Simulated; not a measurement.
# Zr_Be (0) in a 72-atom cell of BeH2 (Ibam)

Wanted: the geometry of Zr_Be at charge 0 in BeH2 (Ibam), and the states that it brings. We take a cell of 72 host atoms with 1 Be taken out and 1 Zr put in.

Program: an electronic-structure code. Level of theory: plane-wave PAW DFT, PBEsol; relaxation and single points of a defect supercell. Results are calculated unless marked as measured.

### Step 1. Set-up

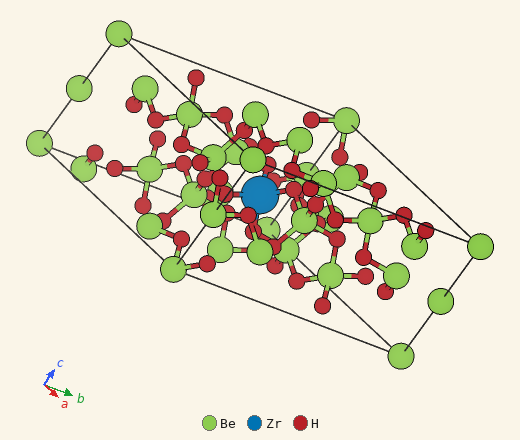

Start, viewed slightly off an axis; beryllium green, zirconium blue, hydrogen red. Bonds to atoms that aren't drawn are left out. Some periodic images of atoms are drawn too.

The cell holds 72 atoms: 23 Be, 1 Zr and 48 H. Its edges and angles: a = 11.555 Å, b = 8.530 Å, c = 9.625 Å, α = 78.8°, β = 46.4°, γ = 54.8°. It derives from BeH2 (space group Ibam). Nearest the centre at fractional (0.125, 0.625, 0.875): Zr5 at 0.00 Å, H37 at 1.44 Å, H65 at 1.44 Å, H33 at 1.44 Å, H28 at 1.44 Å, Be10 at 2.44 Å, Be21 at 2.44 Å, Be20 at 2.44 Å.

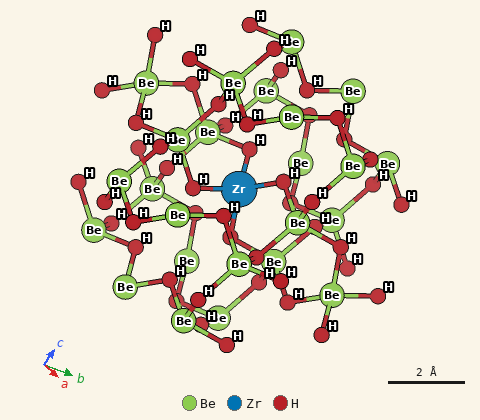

The atoms within 5 Å of the centre.

The host's dielectric constants go in as inputs: (3.63, 3.74, 3.59) for the electrons alone, (4.37, 5.16, 5.26) with the ions, computed on the host (DFPT, PBEsol).

The cell's shortest repeat is 8.0 Å.

### Step 2. Relaxation, PBEsol

Random displacements of about 0.08 Å break the site symmetry at the start, so that the relaxation can reach a distorted minimum if there is one. Forces are taken at the zone centre alone.

Contents of q0.relax/input.yaml:

```yaml
crystal:
  lattice:
    - [0.0, 8.75735956, 7.53777216]
    - [3.99332615, 0.0, 7.53777216]
    - [3.99332615, 8.75735956, 0.0]
  atoms:
    - { symbol: Be, position: [0.125, 0.625, 0.375] }
    - { symbol: Be, position: [0.375, 0.875, 0.625] }
    - { symbol: Be, position: [0.625, 0.125, 0.875] }
    - { symbol: Be, position: [0.875, 0.375, 0.125] }
    - { symbol: Zr, position: [0.125, 0.625, 0.875] }
    - { symbol: Be, position: [0.375, 0.875, 0.125] }
    - { symbol: Be, position: [0.625, 0.125, 0.375] }
    - { symbol: Be, position: [0.875, 0.375, 0.625] }
    - { symbol: Be, position: [0.02468412, 0.47531588, 0.64340938] }
    - { symbol: Be, position: [0.27468412, 0.72531588, 0.89340938] }
    - { symbol: Be, position: [0.52468412, 0.97531588, 0.14340938] }
    - { symbol: Be, position: [0.77468412, 0.22531588, 0.39340938] }
    - { symbol: Be, position: [0.14340938, 0.35659062, 0.02468412] }
    - { symbol: Be, position: [0.39340938, 0.60659062, 0.27468412] }
    - { symbol: Be, position: [0.64340938, 0.85659062, 0.52468412] }
    - { symbol: Be, position: [0.89340938, 0.10659062, 0.77468412] }
    - { symbol: Be, position: [0.10659062, 0.89340938, 0.22531588] }
    - { symbol: Be, position: [0.35659062, 0.14340938, 0.47531588] }
    - { symbol: Be, position: [0.60659062, 0.39340938, 0.72531588] }
    - { symbol: Be, position: [0.85659062, 0.64340938, 0.97531588] }
    - { symbol: Be, position: [0.22531588, 0.77468412, 0.60659062] }
    - { symbol: Be, position: [0.47531588, 0.02468412, 0.85659062] }
    - { symbol: Be, position: [0.72531588, 0.27468412, 0.10659062] }
    - { symbol: Be, position: [0.97531588, 0.52468412, 0.35659062] }
    - { symbol: H, position: [0.16190418, 0.99209117, 0.24854513] }
    - { symbol: H, position: [0.41190418, 0.24209117, 0.49854513] }
    - { symbol: H, position: [0.66190418, 0.49209117, 0.74854513] }
    - { symbol: H, position: [0.91190418, 0.74209117, 0.99854513] }
    - { symbol: H, position: [0.00790883, 0.83809582, 0.40254049] }
    - { symbol: H, position: [0.25790883, 0.08809582, 0.65254049] }
    - { symbol: H, position: [0.50790883, 0.33809582, 0.90254049] }
    - { symbol: H, position: [0.75790883, 0.58809582, 0.15254049] }
    - { symbol: H, position: [0.24854513, 0.59745951, 0.66190418] }
    - { symbol: H, position: [0.49854513, 0.84745951, 0.91190418] }
    - { symbol: H, position: [0.74854513, 0.09745951, 0.16190418] }
    - { symbol: H, position: [0.99854513, 0.34745951, 0.41190418] }
    - { symbol: H, position: [0.09745951, 0.74854513, 0.99209117] }
    - { symbol: H, position: [0.34745951, 0.99854513, 0.24209117] }
    - { symbol: H, position: [0.59745951, 0.24854513, 0.49209117] }
    - { symbol: H, position: [0.84745951, 0.49854513, 0.74209117] }
    - { symbol: H, position: [0.21958051, 0.78041949, 0.46069034] }
    - { symbol: H, position: [0.46958051, 0.03041949, 0.71069034] }
    - { symbol: H, position: [0.71958051, 0.28041949, 0.96069034] }
    - { symbol: H, position: [0.96958051, 0.53041949, 0.21069034] }
    - { symbol: H, position: [0.21069034, 0.28930966, 0.46958051] }
    - { symbol: H, position: [0.46069034, 0.53930966, 0.71958051] }
    - { symbol: H, position: [0.71069034, 0.78930966, 0.96958051] }
    - { symbol: H, position: [0.96069034, 0.03930966, 0.21958051] }
    - { symbol: H, position: [0.03041949, 0.46958051, 0.78930966] }
    - { symbol: H, position: [0.28041949, 0.71958051, 0.03930966] }
    - { symbol: H, position: [0.53041949, 0.96958051, 0.28930966] }
    - { symbol: H, position: [0.78041949, 0.21958051, 0.53930966] }
    - { symbol: H, position: [0.03930966, 0.96069034, 0.78041949] }
    - { symbol: H, position: [0.28930966, 0.21069034, 0.03041949] }
    - { symbol: H, position: [0.53930966, 0.46069034, 0.28041949] }
    - { symbol: H, position: [0.78930966, 0.71069034, 0.53041949] }
    - { symbol: H, position: [0.15254049, 0.50145487, 0.25790883] }
    - { symbol: H, position: [0.40254049, 0.75145487, 0.50790883] }
    - { symbol: H, position: [0.65254049, 0.00145487, 0.75790883] }
    - { symbol: H, position: [0.90254049, 0.25145487, 0.00790883] }
    - { symbol: H, position: [0.00145487, 0.65254049, 0.58809582] }
    - { symbol: H, position: [0.25145487, 0.90254049, 0.83809582] }
    - { symbol: H, position: [0.50145487, 0.15254049, 0.08809582] }
    - { symbol: H, position: [0.75145487, 0.40254049, 0.33809582] }
    - { symbol: H, position: [0.24209117, 0.41190418, 0.84745951] }
    - { symbol: H, position: [0.49209117, 0.66190418, 0.09745951] }
    - { symbol: H, position: [0.74209117, 0.91190418, 0.34745951] }
    - { symbol: H, position: [0.99209117, 0.16190418, 0.59745951] }
    - { symbol: H, position: [0.08809582, 0.25790883, 0.00145487] }
    - { symbol: H, position: [0.33809582, 0.50790883, 0.25145487] }
    - { symbol: H, position: [0.58809582, 0.75790883, 0.50145487] }
    - { symbol: H, position: [0.83809582, 0.00790883, 0.75145487] }
  host:
    repeats: [1, 1, 1]
    atoms:
      - { symbol: Be, position: [0.125, 0.625, 0.375] }
      - { symbol: Be, position: [0.375, 0.875, 0.625] }
      # ... 70 more atoms of the perfect host
basis:
  ecutwfc: 420
  xc_grid: 2
hamiltonian:
  xc: pbesol
kpoints:
  mp_grid: { grid: [1, 1, 1] }
scf:
  occupations: { method: fixed }
  max_iter: 80
output:
  forces: true
  charged_corrections:
    epsilon: [3.63, 3.74, 3.59]
    static_epsilon: [4.37, 5.16, 5.26]
    defect_position: [0.125, 0.625, 0.875]
relax:
  f_tol: 0.02
  max_steps: 80
  random_displacement: { amplitude: 0.08, seed: 4188 }
checkpoint:
  write: "../q0.relax.run"
  compress: false
  write_wavefunctions: true
  write_every: 100000
```

The run is started by

```
> dft run input.yaml --threads 2 --pin off --max-ram 3768MiB --backend cpu --events-out ev --progress --plain --runs-dir out
```

Numbers of over 12 decimals in the logs are rounded to 6 here.

The log of the run:

```text
[... repeated set-up lines and file paths are left out, and long positions are rounded to six places ...]
Engine: dft, aarch64-unknown-linux-gnu
Pseudopotentials: kind: paw
Pseudopotential: Be, paw, valence charge 2, recommended cutoff 420 eV (normal), Be.paw
Pseudopotential: Zr, paw, valence charge 12, recommended cutoff 420 eV (normal), Zr.paw
Pseudopotential: H, paw, valence charge 1, recommended cutoff 420 eV (normal), H.paw
Functional definition: PBEsol
  exchange = pbesol_x
  correlation = pbesol_c
Crystal: 72 atoms, lattice volume = 527.207 Å³
Basis set: ecut = 420 eV, 10305 PW (Γ), exchange–correlation on 160×120×144 points (8 copies of the dense FFT grid, shifted against one another)
Bands: 125, of which v1, the nominal top of the filled ones, is band 53 counted from 1 (52 counted from 0)
Symmetry: 1 space group operations
k-points: 1
Non-local potential: Be, projectors of the file, l = 0: 2, l = 1: 2, l = 2: 1
Non-local potential: Zr, projectors of the file, l = 0: 3, l = 1: 2, l = 2: 2, l = 3: 2
Non-local potential: H, projectors of the file, l = 0: 2, l = 1: 1
PAW form: soft (Blöchl's): semilocal exchange-correlation on the pseudo side does not see the compensation charge
PAW frozen core: Be, regenerated for the run's functional, and the local potential with it (the file was generated under x = pbe(κ = 0.804, μ = 0.219515), c = pbe(β = 0.066725))
PAW frozen core: Zr, regenerated for the run's functional, and the local potential with it (the file was generated under x = pbe(κ = 0.804, μ = 0.219515), c = pbe(β = 0.066725))
PAW one-centre angular grid: Be, 110 points (default); XC on 64 Gauss nodes
PAW one-centre angular grid: Zr, 590 points (default); XC on 64 Gauss nodes
PAW one-centre angular grid: H, 110 points (default); XC on 64 Gauss nodes
Initial density: superposition of atomic densities (neutral atoms: chi_scale 0, normalization atom), corrected by the library's trained network
Initial wavefunctions: pseudopotential atomic-orbital guess
Functional: x = pbesol(κ = 0.804, μ = 0.123457), c = pbesol(β = 0.046)
SCF iter   1: F=—  HF=-6948.404957 eV  |F-HF|=—  |Δ(HF+E_count)|=         —  Δρ=1.62e-2  dr2=1.42e0  ethr=1.77e-3  ⟨swp⟩=5.0  Hψ=483  notcnv=0  defer=70
preconditioner: auto → Resta (q_TF=auto, 2.088 Å⁻¹)  ε∞=2.8  [insulator: Δε(μ)=0.447 eV  Ē_g=11.983 eV  n_scr=78 (ndim 8)  ℏωp=16.0 eV  f_vac=0.000  ε∞_Penn≈2.8]
SCF iter   2: F=—  HF=-6948.056753 eV  |F-HF|=—  |Δ(HF+E_count)|=   3.48e-1  Δρ=7.06e-3  dr2=2.10e-1  ethr=1.34e-3  ⟨swp⟩=2.0  Hψ=137  notcnv=0  defer=69
SCF iter   3: F=—  HF=-6948.022125 eV  |F-HF|=—  |Δ(HF+E_count)|=   3.46e-2  Δρ=4.18e-3  dr2=9.46e-2  ethr=1.98e-4  ⟨swp⟩=2.0  Hψ=187  notcnv=0  defer=70
SCF iter   4: F=—  HF=-6948.018508 eV  |F-HF|=—  |Δ(HF+E_count)|=   3.62e-3  Δρ=3.28e-3  dr2=5.32e-2  ethr=8.92e-5  ⟨swp⟩=3.0  Hψ=112  notcnv=0  defer=70
SCF iter   5: F=—  HF=-6948.013471 eV  |F-HF|=—  |Δ(HF+E_count)|=   5.04e-3  Δρ=7.09e-4  dr2=2.62e-3  ethr=5.02e-5  ⟨swp⟩=1.0  Hψ=58  notcnv=0  defer=70
SCF iter   6: F=—  HF=-6948.013898 eV  |F-HF|=—  |Δ(HF+E_count)|=   4.27e-4  Δρ=1.66e-4  dr2=1.52e-4  ethr=2.47e-6  ⟨swp⟩=2.0  Hψ=177  notcnv=0  defer=70
SCF iter   7: F=—  HF=-6948.013971 eV  |F-HF|=—  |Δ(HF+E_count)|=   7.32e-5  Δρ=5.48e-5  dr2=1.31e-5  ethr=1.43e-7  ⟨swp⟩=2.0  Hψ=98  notcnv=0  defer=70
SCF iter   8: F=-6948.013977 eV  HF=-6948.013977 eV  |F-HF|=3.96e-7  |Δ(HF+E_count)|=   5.87e-6  Δρ=1.67e-5  dr2=1.50e-6  ethr=9.43e-9  ⟨swp⟩=4.0  Hψ=288  notcnv=0
SCF 1 converged in 8 iterations: F = -6948.013977 eV  dr2 = 1.50e-6
  greatest PAW one-centre occupation: 0.998 electrons in one spin orbital (limit 2), on the Zr atom at site 4 (counted from 0), in its partial waves of l = 0
relax step   1: F+E_penalty+E_count = -6948.01397679 eV  Δ(F+E_penalty+E_count) = +0.000e0 eV  max|allowed force component| = 7.431e0 eV/Å  Δτ_max = 0.0000 Å  (8 SCF iters, dr2 threshold 1.00e-5 eV, accepted)
[... the SCF cycles and remarks between the steps are left out from here to the last step ...]
relax step   2: F+E_penalty+E_count = -6953.91226327 eV  Δ(F+E_penalty+E_count) = -5.898e0 eV  max|allowed force component| = 3.376e0 eV/Å  Δτ_max = 0.1949 Å  (6 SCF iters, dr2 threshold 1.00e-4 eV, accepted)
relax step   3: F+E_penalty+E_count = -6956.65984281 eV  Δ(F+E_penalty+E_count) = -2.748e0 eV  max|allowed force component| = 9.517e-1 eV/Å  Δτ_max = 0.1998 Å  (6 SCF iters, dr2 threshold 1.00e-4 eV, accepted)
relax step   4: F+E_penalty+E_count = -6957.50676939 eV  Δ(F+E_penalty+E_count) = -8.469e-1 eV  max|allowed force component| = 1.577e-1 eV/Å  Δτ_max = 0.1951 Å  (5 SCF iters, dr2 threshold 7.20e-5 eV, accepted)
relax step   5: F+E_penalty+E_count = -6957.66977062 eV  Δ(F+E_penalty+E_count) = -1.630e-1 eV  max|allowed force component| = 2.139e-1 eV/Å  Δτ_max = 0.2000 Å  (7 SCF iters, dr2 threshold 1.55e-6 eV, accepted)
relax step   6: F+E_penalty+E_count = -6957.71121954 eV  Δ(F+E_penalty+E_count) = -4.145e-2 eV  max|allowed force component| = 1.168e-1 eV/Å  Δτ_max = 0.0768 Å  (6 SCF iters, dr2 threshold 2.86e-6 eV, accepted)
relax step   7: F+E_penalty+E_count = -6957.75720691 eV  Δ(F+E_penalty+E_count) = -4.599e-2 eV  max|allowed force component| = 1.376e-1 eV/Å  Δτ_max = 0.2000 Å  (6 SCF iters, dr2 threshold 4.07e-6 eV, accepted)
relax step   8: F+E_penalty+E_count = -6957.79928681 eV  Δ(F+E_penalty+E_count) = -4.208e-2 eV  max|allowed force component| = 1.697e-1 eV/Å  Δτ_max = 0.1923 Å  (6 SCF iters, dr2 threshold 5.64e-6 eV, accepted)
relax step   9: F+E_penalty+E_count = -6957.81987450 eV  Δ(F+E_penalty+E_count) = -2.059e-2 eV  max|allowed force component| = 4.089e-1 eV/Å  Δτ_max = 0.0817 Å  (5 SCF iters, dr2 threshold 2.88e-5 eV, accepted)
relax step  10: F+E_penalty+E_count = -6957.83147065 eV  Δ(F+E_penalty+E_count) = -1.160e-2 eV  max|allowed force component| = 1.241e-1 eV/Å  Δτ_max = 0.0641 Å  (5 SCF iters, dr2 threshold 1.00e-4 eV, accepted)
relax step  11: F+E_penalty+E_count = -6957.83838015 eV  Δ(F+E_penalty+E_count) = -6.910e-3 eV  max|allowed force component| = 2.633e-2 eV/Å  Δτ_max = 0.0372 Å  (5 SCF iters, dr2 threshold 1.42e-6 eV, accepted)
relax step  12: F+E_penalty+E_count = -6957.83633025 eV  Δ(F+E_penalty+E_count) = +2.050e-3 eV  max|allowed force component| = 5.829e-2 eV/Å  Δτ_max = 0.0641 Å  (6 SCF iters, rejected (line search))
relax step  13: F+E_penalty+E_count = -6957.83944724 eV  Δ(F+E_penalty+E_count) = -1.067e-3 eV  max|allowed force component| = 3.323e-2 eV/Å  Δτ_max = 0.0169 Å  (6 SCF iters, accepted)
SCF iter   1: F=—  HF=-6957.840395 eV  |F-HF|=—  |Δ(HF+E_count)|=         —  Δρ=8.76e-4  dr2=2.48e-3  ethr=2.72e-5  ⟨swp⟩=5.0  Hψ=222  notcnv=0  defer=70
SCF iter   2: F=—  HF=-6957.839931 eV  |F-HF|=—  |Δ(HF+E_count)|=   4.64e-4  Δρ=4.46e-4  dr2=6.08e-4  ethr=2.34e-6  ⟨swp⟩=1.0  Hψ=133  notcnv=0  defer=70
SCF iter   3: F=—  HF=-6957.839776 eV  |F-HF|=—  |Δ(HF+E_count)|=   1.55e-4  Δρ=3.65e-5  dr2=1.19e-5  ethr=5.73e-7  ⟨swp⟩=2.0  Hψ=107  notcnv=0  defer=67
SCF iter   4: F=—  HF=-6957.839868 eV  |F-HF|=—  |Δ(HF+E_count)|=   9.23e-5  Δρ=1.38e-5  dr2=2.61e-6  ethr=1.12e-8  ⟨swp⟩=2.0  Hψ=111  notcnv=0  defer=67
SCF iter   5: F=-6957.839868 eV  HF=-6957.839868 eV  |F-HF|=4.11e-8  |Δ(HF+E_count)|=   4.26e-7  Δρ=4.41e-6  dr2=7.31e-8  ethr=9.43e-11  ⟨swp⟩=3.0  Hψ=315  notcnv=0
SCF 14 converged in 5 iterations: F = -6957.839868 eV  dr2 = 7.31e-8
relax step  14: F+E_penalty+E_count = -6957.83986776 eV  Δ(F+E_penalty+E_count) = -4.205e-4 eV  max|allowed force component| = 1.438e-2 eV/Å  Δτ_max = 0.0105 Å  (5 SCF iters, accepted)
NSCF: frozen V_eff on 1 k-points
the band table was solved once a step of the walk had ended and its energy, with any forces and stress, was formed, with the checks that follow a solve (815 applications of the Hamiltonian). They found nothing against the state; [...]
SCF converged after 5 iterations
Free energy (F): -6957.839868 eV
Harris-Foulkes:  -6957.839868 eV  (|F-HF|=4.11e-8)
Internal energy: -6957.839868 eV  (E = F + TS)
E sigma→0 (E₀):  -6957.839868 eV
Fermi energy:    2.718244 eV
--- Per-component energies (eV) ---
  E_band       = -505.571626
  E_kinetic    = 1457.164620
  E_local      = -2311.593510  (includes V_loc(G=0)·N_el)
  E_nonlocal   = 261.695497
  E_hartree    = 720.630340
  E_xc         = -1026.807178
  E_vxc        = -1209.490329  (∫ρ·V_xc dr)
  E_paw        = -4241.295915  (= ΣΔE_a)
  E_vpaw       = -144.546054  (= ΣTr[D̂ρ^β])
  E_aug_tail   = -0.061498  (compensation charges beyond the density's cutoff)
  E_ewald      = -1817.957165
  E_core_change = 0.384941  (= ΣΔE_core)
  E_smearing   = -0.000000  (= −TS)
  E_closure    = -0.000000  (closes the sum)
  Σ components = -6957.839868   (vs F -6957.839868, Δ=0.00e0)
--- Forces (eV/Å), atoms counted from 1 ---
  atom   1  Be    -0.00032294     0.00169292    -0.00114946
  atom   2  Be     0.00178945     0.00091983     0.00051018
  [... 2 atoms left out ...]
  atom   5  Zr     0.01438314     0.00071580     0.00435623
  [... 4 atoms left out ...]
  atom  10  Be    -0.00276202     0.00553684    -0.00129720
  [... 2 atoms left out ...]
  atom  13  Be    -0.00498355    -0.00427964    -0.00233341
  [... 6 atoms left out ...]
  atom  20  Be    -0.00260299    -0.00398038     0.00160472
  atom  21  Be    -0.00264577     0.00008061     0.00291735
  [... 6 atoms left out ...]
  atom  28  H     -0.00688495     0.00545193     0.00282968
  [... 4 atoms left out ...]
  atom  33  H     -0.00069558    -0.00211114    -0.00537733
  [... 3 atoms left out ...]
  atom  37  H     -0.00663238    -0.00687043    -0.00170650
  [... 15 atoms left out ...]
  atom  53  H      0.00191205     0.00196280    -0.00127645
  [... 11 atoms left out ...]
  atom  65  H     -0.00230007     0.00107174     0.00032237
  [... 7 atoms left out ...]
  max |Σ_I F_I| component: 3.01e-5 eV/Å
--- Band table (eV) ---
  k-point 0: bands = ["-46.0167", "-24.3956", "-24.2528", "-23.8889", [... 117 left out ...] "12.7518", "12.8504", "13.1404", "13.1630"]
--- Relaxed structure (14 steps of the walk, 13 accepted, 0 SCFs on fresh bases) ---
  F+E_penalty+E_count = -6957.83986776 eV   max|allowed force component| = 1.438e-2 eV/Å
  atoms:
    - { symbol: Be, position: [0.126926, 0.626637, 0.369039] }
    - { symbol: Be, position: [0.381705, 0.876974, 0.611526] }
    [... 2 atoms left out ...]
    - { symbol: Zr, position: [0.190801, 0.559381, 0.809561] }
    [... 4 atoms left out ...]
    - { symbol: Be, position: [0.256155, 0.755985, 0.894553] }
    [... 2 atoms left out ...]
    - { symbol: Be, position: [0.164758, 0.311113, 0.015444] }
    [... 6 atoms left out ...]
    - { symbol: Be, position: [0.843758, 0.644516, 1.005928] }
    - { symbol: Be, position: [0.259111, 0.765596, 0.561374] }
    [... 6 atoms left out ...]
    - { symbol: H, position: [0.892506, 0.748899, 1.033540] }
    [... 4 atoms left out ...]
    - { symbol: H, position: [0.267241, 0.587683, 0.562968] }
    [... 3 atoms left out ...]
    - { symbol: H, position: [0.075457, 0.783269, 0.999288] }
    [... 15 atoms left out ...]
    - { symbol: H, position: [0.057843, 0.907717, 0.765593] }
    [... 11 atoms left out ...]
    - { symbol: H, position: [0.332978, 0.312935, 0.837719] }
    [... 7 atoms left out ...]
```

Run time: 37 s. Hardware: 2 threads of Arm Neoverse V2, shared host; peak memory 0.64 GiB.

Relaxation path:

```csv
step,energy less that of the first step (eV),largest force component (eV/Å)
1,0.0000,7.4306
2,-5.8983,3.3762
3,-8.6459,0.9517
4,-9.4928,0.1577
5,-9.6558,0.2139
6,-9.6972,0.1168
7,-9.7432,0.1376
8,-9.7853,0.1697
9,-9.8059,0.4089
10,-9.8175,0.1241
11,-9.8244,0.0263
12,-9.8224,0.0583
13,-9.8255,0.0332
14,-9.8259,0.0144
```

Relaxation step 12 was tried and not accepted.

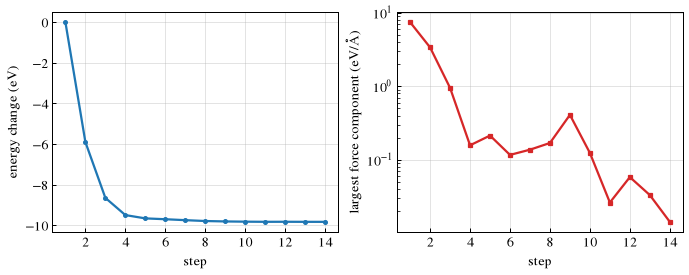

Energy and largest force along the relaxation.

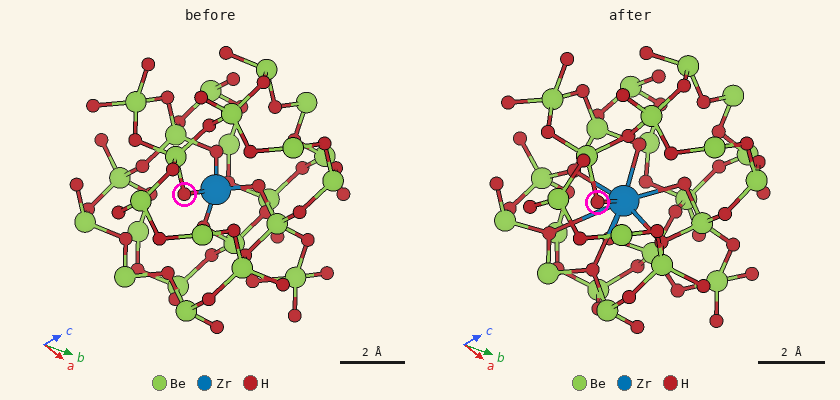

Before and after: the atoms that start within 5 Å of the centre. H65, which moves most, is ringed if it is among them.

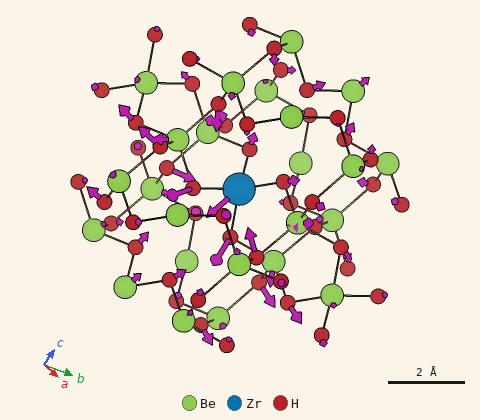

Displacements in the relaxation from the typed sites near the centre, exaggerated, the mean shift taken out; the longest in the cell stands for 0.83 Å.

The atoms that moved most (Å, from the sites as typed, ahead of the random displacement, the mean shift of all atoms taken out):

```csv
atom,dx,dy,dz,length
H65,-0.431,0.708,-0.063,0.831
H33,-0.431,-0.705,0.065,0.829
Zr5,-0.520,0.001,-0.001,0.520
H46,0.187,-0.016,-0.403,0.444
H49,0.187,0.016,0.401,0.443
H54,-0.054,0.155,-0.390,0.423
H41,-0.053,-0.154,0.390,0.423
H58,-0.030,-0.236,0.311,0.392
```

The largest force component ends at 0.0144 eV/Å, within the tolerance of 0.02 eV/Å. The energy fell by 9.83 eV, counted from the randomly displaced start.

Neighbours of Zr5 at the end:

```csv
atom,distance (Å)
H65,1.898
H33,1.898
H37,1.955
H28,1.955
H46,2.168
H49,2.170
H39,2.503
H26,2.503
H44,2.547
H53,2.552
```

[end of part 1 of 2]

[Logs are printed without paths, hosts, clocks, repeated set-up lines and the standing remarks that a program may print on its own settings, such as how far it seeks lower states.]

[Hosts, paths, dates, database ids (printed as entryN), source tags and the programs' standing remarks are cut or masked in the printed files.]

[A defect's name tells the site on which it was built; relaxed atoms can leave that site.]

[For some hosts the program warned that the k-mesh of the response run may be too coarse for force constants and the static dielectric constant; such warnings are not shown here.]
